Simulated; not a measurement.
# Run report: Ge, single-point calculation

- system: Ge (R-3, 8 atoms in the cell)
- method: DFT LDA, scalar-relativistic, plane waves, PAW, PAW set soft_1, no spin polarisation

The structure derives from a Materials Project entry. Figures and captions count atoms from 1; the log counts them from 0 in places.

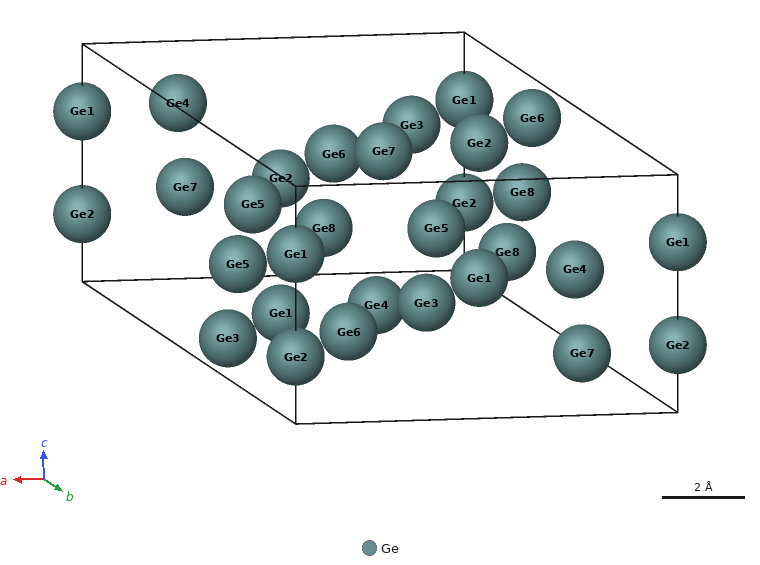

Figure 1. The structure (spheres-only view of the cell 3 times as large as that of the calculation, set on its symmetry axes, seen at an oblique angle; atoms are numbered from 1 in the order of the input).

## Input file
```yaml
crystal:
  lattice:
    - [4.6849, 2.7048282761, 2.1684]
    - [-4.6849, 2.7048282761, 2.1684]
    - [0.0, -5.4096565523, 2.1684]
  atoms:
    - { symbol: Ge, position: [0.7160372198, 0.7160372198, 0.7160372198] }
    - { symbol: Ge, position: [0.2839627802, 0.2839627802, 0.2839627802] }
    - { symbol: Ge, position: [0.0289443365, 0.7253625346, 0.5322921793] }
    - { symbol: Ge, position: [0.5322921793, 0.0289443365, 0.7253625346] }
    - { symbol: Ge, position: [0.7253625346, 0.5322921793, 0.0289443365] }
    - { symbol: Ge, position: [0.9710556635, 0.2746374654, 0.4677078207] }
    - { symbol: Ge, position: [0.4677078207, 0.9710556635, 0.2746374654] }
    - { symbol: Ge, position: [0.2746374654, 0.4677078207, 0.9710556635] }
basis:
  ecutwfc: 420
kpoints:
  mp_grid: { grid: [9, 9, 9] }
hamiltonian:
  xc: lda
  pseudopotentials: { kind: paw, paw: { folder: soft_1 } }
scf:
  occupations: { method: gaussian, width: 0.15 }
output:
  forces: true
  stress: true
  eigenvalues: true
  write_density: true
  write_potential: true
  elf: true
  volumetric_format: npy
```

Hardware: 4 threads of AMD EPYC (Zen 5), 32 GiB of memory available, shared host.

Run as:
```bash
dft run input.yaml --threads 4 --pin off --max-ram 8192MiB --backend cpu --events-out ev --progress --plain --runs-dir out
```

## Output
```
Warning: [file] the record states the generating functional pbe (its physics header spells it `PBE`), which answers neither for hamiltonian.xc's functional nor for the lda family's — results may be inconsistent (PPs are generated against a specific XC)
Engine: dft, x86_64-unknown-linux-gnu
Pseudopotentials: kind: paw
Pseudopotential: Ge, paw, valence charge 14, recommended cutoff 420 eV (normal), [file]
Functional definition: SPW92
  exchange = slater_x
  correlation = pw_c
Crystal: 8 atoms, lattice volume = 164.866 Å³
Basis set: ecut = 420 eV, 3223 PW (Γ)
Bands: 68, of which v1, the nominal top of the filled ones, is band 56 counted from 1 (55 counted from 0)
Symmetry: 6 space group operations
Space group: R-3 (ITA 148), of the structure as read, at distance tolerance 5.5e-5 Å
k-points: 125 of 729
Non-local potential: Ge, projectors of the file, l = 0: 2, l = 1: 2, l = 2: 3, l = 3: 1
PAW form: soft (Blöchl's): semilocal exchange-correlation on the pseudo side does not see the compensation charge
PAW frozen core: Ge, regenerated for the run's functional, and the local potential with it (the file was generated under x = pbe(κ = 0.804, μ = 0.2195149727645171), c = pbe(β = 0.06672455060314922))
PAW one-centre angular grid: Ge, 590 points (default); XC on 64 Gauss nodes
Initial density: superposition of atomic densities (chi_scale 0.1, normalization cell)
Initial wavefunctions: pseudopotential atomic-orbital guess
Functional: x = slater, c = lda
SCF iter   1: F=—  HF=-33724.230501 eV  |F-HF|=—  |Δ(HF+E_count)|=         —  Δρ=3.12e-2  dr2=1.55e0  ethr=3.10e-3  ⟨swp⟩=5.9  Hψ=30576  notcnv=0  defer=1
preconditioner: auto → Kerker (q_TF=auto, 2.558 Å⁻¹)  [metal: Δε(μ)=0.058 eV  Ē_g=22.366 eV  σ=0.150 eV  W_gap=0.21  n_scr=48 (ndim 8)  ℏωp=30.6 eV  f_vac=0.000  D(μ)=1.35/eV (n_scr^D=0)]
SCF iter   2: F=—  HF=-33724.021637 eV  |F-HF|=—  |Δ(HF+E_count)|=   2.09e-1  Δρ=1.99e-2  dr2=7.03e-1  ethr=1.39e-3  ⟨swp⟩=2.0  Hψ=10593  notcnv=0  defer=567
SCF iter   3: F=—  HF=-33723.853469 eV  |F-HF|=—  |Δ(HF+E_count)|=   1.68e-1  Δρ=2.78e-3  dr2=2.41e-2  ethr=6.28e-4  ⟨swp⟩=2.0  Hψ=10789  notcnv=0  defer=567
SCF iter   4: F=—  HF=-33723.844814 eV  |F-HF|=—  |Δ(HF+E_count)|=   8.66e-3  Δρ=1.87e-3  dr2=9.63e-3  ethr=2.15e-5  ⟨swp⟩=2.0  Hψ=13932  notcnv=0  defer=567
SCF iter   5: F=—  HF=-33723.842787 eV  |F-HF|=—  |Δ(HF+E_count)|=   2.03e-3  Δρ=5.32e-4  dr2=1.13e-3  ethr=8.60e-6  ⟨swp⟩=2.0  Hψ=14894  notcnv=0  defer=567
SCF iter   6: F=—  HF=-33723.842608 eV  |F-HF|=—  |Δ(HF+E_count)|=   1.78e-4  Δρ=1.78e-4  dr2=1.24e-4  ethr=1.01e-6  ⟨swp⟩=3.0  Hψ=15725  notcnv=0  defer=567
SCF iter   7: F=—  HF=-33723.842571 eV  |F-HF|=—  |Δ(HF+E_count)|=   3.75e-5  Δρ=1.01e-4  dr2=3.10e-5  ethr=1.11e-7  ⟨swp⟩=2.0  Hψ=14902  notcnv=0  defer=567
SCF iter   8: F=—  HF=-33723.842553 eV  |F-HF|=—  |Δ(HF+E_count)|=   1.74e-5  Δρ=4.27e-5  dr2=6.02e-6  ethr=2.77e-8  ⟨swp⟩=2.0  Hψ=15497  notcnv=0  defer=604
SCF iter   9: F=—  HF=-33723.842552 eV  |F-HF|=—  |Δ(HF+E_count)|=   1.10e-6  Δρ=9.40e-6  dr2=3.01e-7  ethr=5.38e-9  ⟨swp⟩=2.0  Hψ=9670  notcnv=0  defer=604
SCF iter  10: F=-33723.842552 eV  HF=-33723.842552 eV  |F-HF|=2.22e-9  |Δ(HF+E_count)|=   3.98e-8  Δρ=2.66e-6  dr2=1.14e-8  ethr=8.93e-11  ⟨swp⟩=13.9  Hψ=57693  notcnv=0
SCF 1 converged in 10 iterations: F = -33723.842552 eV  dr2 = 1.14e-8
  greatest PAW one-centre occupation: 0.998 electrons in one spin orbital (limit 2), on the Ge atom at site 5 (counted from 0), in its partial waves of l = 2
```

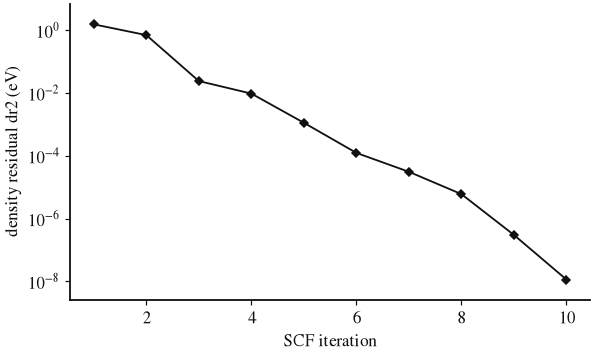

Figure 2. Convergence of the self-consistent field: density residual dr2 against the SCF iteration. The residual falls at every step.

```
SCF converged after 10 iterations
Free energy (F): -33723.842552 eV
Harris-Foulkes:  -33723.842552 eV  (|F-HF|=2.22e-9)
Internal energy: -33723.823611 eV  (E = F + TS)
E sigma→0 (E₀):  -33723.833082 eV
Entropy (-TS):   -0.018941 eV (-2.368 meV/atom)
Fermi energy:    9.199683 eV
--- Per-component energies (eV) ---
  E_band       = -1114.426521
  E_kinetic    = 746.283213
  E_local      = -16941.059218  (includes V_loc(G=0)·N_el)
  E_nonlocal   = 1759.035279
  E_hartree    = 8095.802590
  E_xc         = -573.710950
  E_vxc        = -527.657870  (∫ρ·V_xc dr)
  E_paw        = -15465.149160  (= ΣΔE_a)
  E_vpaw       = -2342.634484  (= ΣTr[D̂ρ^β])
  E_aug_tail   = 0.000120  (compensation charges beyond the density's cutoff)
  E_ewald      = -11360.292098
  E_core_change = 15.266612  (= ΣΔE_core)
  E_smearing   = -0.018941  (= −TS)
  E_closure    = 0.000000  (closes the sum)
  Σ components = -33723.842552   (vs F -33723.842552, Δ=0.00e0)
--- Forces (eV/Å), atoms counted from 1 ---
  atom   1  Ge     0.00000000     0.00000000    -0.99778981
  atom   2  Ge    -0.00000000    -0.00000000     0.99778981
  atom   3  Ge     0.14829398     0.84664036     0.06229551
  atom   4  Ge    -0.80735905    -0.29489383     0.06229551
  atom   5  Ge     0.65906507    -0.55174654     0.06229551
  atom   6  Ge    -0.14829398    -0.84664036    -0.06229551
  atom   7  Ge     0.80735905     0.29489383    -0.06229551
  atom   8  Ge    -0.65906507     0.55174654    -0.06229551
  max |Σ_I F_I| component: 2.22e-16 eV/Å
--- Stress (GPa, compression-positive) ---
        5.926510       0.000000       0.000000
       -0.000000       5.926510       0.000000
        0.000000       0.000000     -11.698747
  P = ⅓ Tr σ = 0.0514 GPa (0.514 kbar)
--- Band table (eV; the first three rows and the last of 125) ---
  k-point 0: bands = ["-15.6573", "-15.6573", "-15.6342", "-15.6342", "-15.6224", "-15.5791", "-15.5733", "-15.5733", "-15.5570", "-15.5535", "-15.5535", "-15.4988", "-15.4908", "-15.4908", "-15.4824", "-15.4824", "-15.4701", "-15.4637", "-15.4637", "-15.4611", "-15.4588", "-15.4206", "-15.4206", "-15.3981", "-15.3981", "-15.3941", "-15.3863", "-15.3863", "-15.3733", "-15.3613", "-15.3421", "-15.3421", "-15.3317", "-15.3225", "-15.3225", "-15.2754", "-15.2754", "-15.2640", "-15.2421", "-15.2421", "-3.7357", "-0.3549", "0.2934", "0.2934", "1.7076", "2.3443", "2.3443", "2.7002", "4.7209", "4.7209", "5.3525", "5.7429", "5.7429", "8.0748", "8.0748", "8.8223", "10.7277", "10.9933", "10.9933", "12.5443", "12.5443", "12.9018", "14.6727", "14.6727", "14.8350", "15.7058", "15.7666", "15.7666"]
  k-point 1: bands = ["-15.6578", "-15.6566", "-15.6345", "-15.6327", "-15.6212", "-15.5819", "-15.5752", "-15.5738", "-15.5574", "-15.5523", "-15.5466", "-15.4995", "-15.4960", "-15.4909", "-15.4857", "-15.4837", "-15.4694", "-15.4672", "-15.4644", "-15.4611", "-15.4507", "-15.4227", "-15.4179", "-15.3992", "-15.3979", "-15.3953", "-15.3855", "-15.3829", "-15.3783", "-15.3601", "-15.3441", "-15.3402", "-15.3311", "-15.3217", "-15.3209", "-15.2772", "-15.2757", "-15.2630", "-15.2423", "-15.2420", "-3.6738", "-0.4837", "0.1445", "0.2660", "1.5285", "2.3747", "2.6155", "2.7416", "4.6565", "4.8656", "5.5803", "5.9535", "5.9820", "7.8042", "7.9170", "8.6066", "10.7288", "11.1323", "11.1748", "12.1971", "12.3452", "12.7339", "14.2564", "14.5936", "14.9693", "15.1111", "15.3858", "15.9440"]
  k-point 2: bands = ["-15.6588", "-15.6544", "-15.6355", "-15.6289", "-15.6175", "-15.5876", "-15.5768", "-15.5746", "-15.5600", "-15.5491", "-15.5331", "-15.5085", "-15.4989", "-15.4928", "-15.4891", "-15.4860", "-15.4731", "-15.4694", "-15.4655", "-15.4568", "-15.4428", "-15.4248", "-15.4132", "-15.4041", "-15.4012", "-15.3930", "-15.3846", "-15.3833", "-15.3771", "-15.3615", "-15.3489", "-15.3342", "-15.3295", "-15.3207", "-15.3172", "-15.2811", "-15.2766", "-15.2613", "-15.2429", "-15.2419", "-3.4903", "-0.9154", "-0.0542", "0.2117", "1.2569", "2.3301", "2.9418", "3.0987", "4.6453", "5.2519", "6.0368", "6.4278", "6.6524", "7.2940", "7.4853", "8.4499", "10.0565", "10.6959", "11.2076", "12.3855", "12.4810", "12.7297", "13.2603", "13.8715", "14.2577", "15.1270", "15.5415", "15.9162"]
  k-point 124: bands = ["-15.6431", "-15.6422", "-15.6294", "-15.6259", "-15.6142", "-15.6063", "-15.5794", "-15.5786", "-15.5622", "-15.5260", "-15.5251", "-15.5185", "-15.5112", "-15.5081", "-15.5033", "-15.5015", "-15.5009", "-15.4526", "-15.4507", "-15.4417", "-15.4373", "-15.4258", "-15.4244", "-15.4104", "-15.3912", "-15.3908", "-15.3819", "-15.3792", "-15.3728", "-15.3600", "-15.3357", "-15.3350", "-15.3300", "-15.3284", "-15.3169", "-15.2937", "-15.2706", "-15.2683", "-15.2409", "-15.2406", "-1.7258", "-1.4138", "-1.1635", "-0.9916", "0.2513", "0.3978", "4.3463", "4.8620", "6.0464", "6.2837", "6.4940", "6.8666", "7.1485", "7.7991", "9.5944", "9.9395", "10.0288", "10.3489", "11.2038", "11.5961", "11.7973", "12.0561", "12.6320", "12.8634", "13.0510", "13.1724", "13.5693", "13.6061"]
```

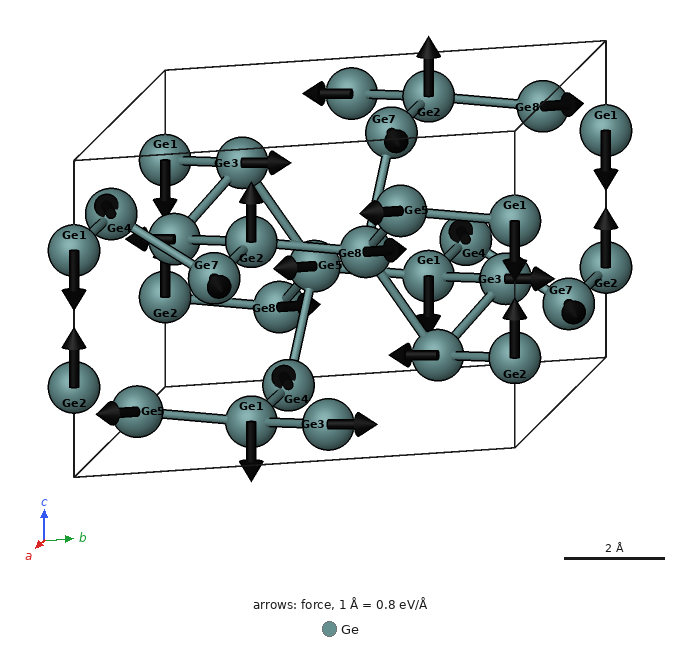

Figure 3. Forces on the atoms as black arrows (ball-and-stick view of the cell 3 times as large as that of the calculation, set on its symmetry axes, seen slightly off an axis; atoms are numbered from 1 in the order of the input). The largest act on Ge1, Ge2 (1.00 eV/Å); Ge3, Ge4, Ge5, Ge6, Ge7, Ge8 (0.86 eV/Å). The geometry is not a stationary point of this energy.

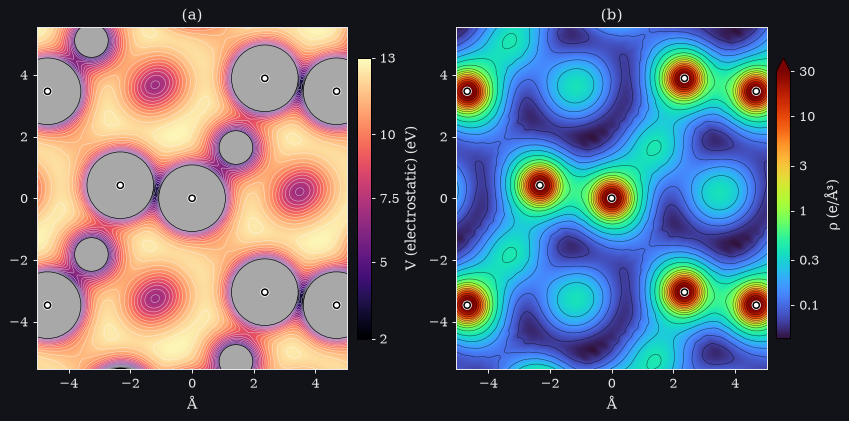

Figure 4. (a) electrostatic potential (local pseudopotential plus Hartree) felt by an electron; (b) valence charge density (pseudo) on the (011̄) plane of the conventional cell. Circles mark the nuclei in the plane (Ge). Grey discs, where drawn, cover atomic cores. Atoms in the plane: Ge. Ge–Ge (2.36 Å): ρ at the midpoint is about 0.55 e/Å³. Away from the nuclei the density in this plane falls to 0.04 e/Å³ at its lowest. Outside the cores the potential energy rises away from the atoms and is highest about 2.1 Å from the nearest atoms; outside the discs it spans about 10 eV, and its zero is arbitrary. The fields are those of the smooth PAW valence density.

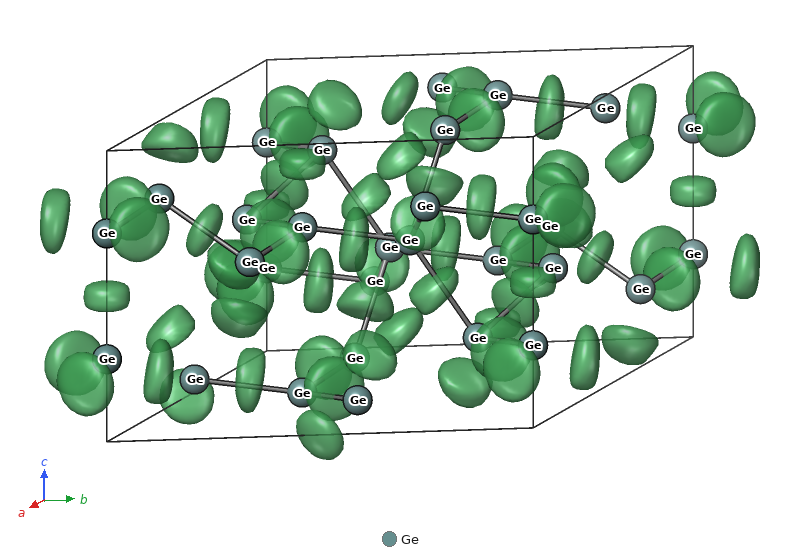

Figure 5. Isosurface of the electron localisation function at 0.6 (green), seen slightly off an axis. Core shells and regions of very low density are left out. Sticks mark near contacts. The outline is the cell set on symmetry axes. Values along the shortest contacts: Ge–Ge (2.36 Å): the ELF peaks at about 0.75 between the atoms, as expected for localised, shared-pair bonding. Ge–Ge (2.45 Å): the ELF peaks at about 0.70 between the atoms (a shared electron pair).

## Summary

| quantity | value |
| --- | --- |
| outcome | converged |
| space group (tolerance 0.01 Å) | R-3 (148) |
| electrons treated | 112 |
| free energy | −33723.8426 eV |
| Fermi energy | 9.200 eV |
| gap on the k-point mesh | none (metallic) |
| pressure | 0.05 GPa |
| largest force (length of the vector) | 0.998 eV/Å |
| wall time | 8.7 s (CPU time 34 s) |
| peak memory | 1.2 GiB |

## Remarks

The program warns: the PAW datasets were made with another functional.
